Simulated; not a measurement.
# Two ways to exchange couplings in CoO

CoO, tetragonal, space group I4/mmm (No. 139), a = 3.016 Å and c = 4.214 Å. Both sets of couplings belong to the same antiferromagnetic state, calculated with the PBEsol+U functional (a plane-wave cutoff of 420 eV and 14 × 7 × 14 k-points for the magnetic cell of 4 atoms), with U = 3.5 eV on Co d. One comes from small turns of the moments, whose directions were held while everything else could respond; the other from the magnetic force theorem: the moments turn rigidly by small angles and nothing else responds. Energies follow E = −Σ J(ij) e(i)·e(j) with each pair counted twice, so J > 0 favours parallel moments.

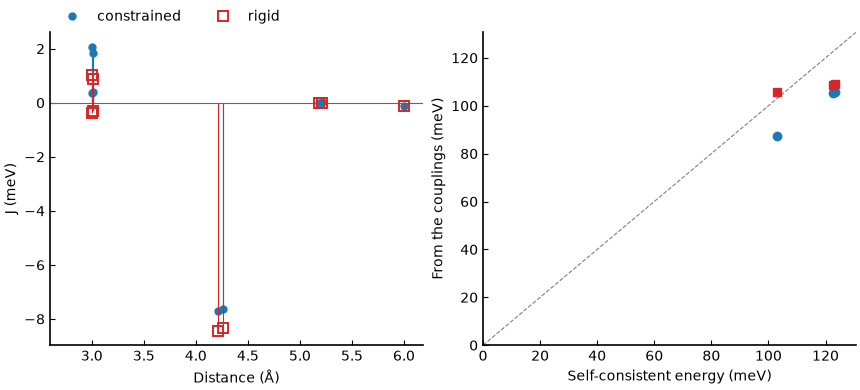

At 4.21 Å, where coupling is strongest, J is −7.70 meV with constrained and −8.44 meV with rigid moments. The second plot sets the energies of three other collinear orders, as the couplings predict them, against self-consistent runs (all per magnetic atom and from this state). The constrained set is off by 17.4 meV at most, the rigid one by 14.1 meV, and the rigid set is closer for every order, which can also be errors that cancel. Rigid moments are the cheaper approximation; they can miss the size of a coupling and at times its sign. This is the order of the calculation; it isn't set against experiment here.

Measured cost of the runs behind these results (PBEsol+U, spin-polarised, CoO, cutoff 420 eV), all on 4 threads of Intel Xeon 6975P-C (Granite Rapids), shared host:

| run | atoms | k-mesh | runs | wall time |
| --- | --- | --- | --- | --- |
| SCF | 2 | 14×14×14 | 1 | 50 s |
| SCF | 4 | 14×14×7 | 1 | 17 s |
| SCF | 4 | 7×14×14 | 1 | 10 s |
| SCF, exchange couplings and bands, from a saved state | 4 | 14×7×14 | 2 | 35 s to 13 min each |

Each time is that of one step. Some steps read the files of earlier runs, which need not all be listed here.
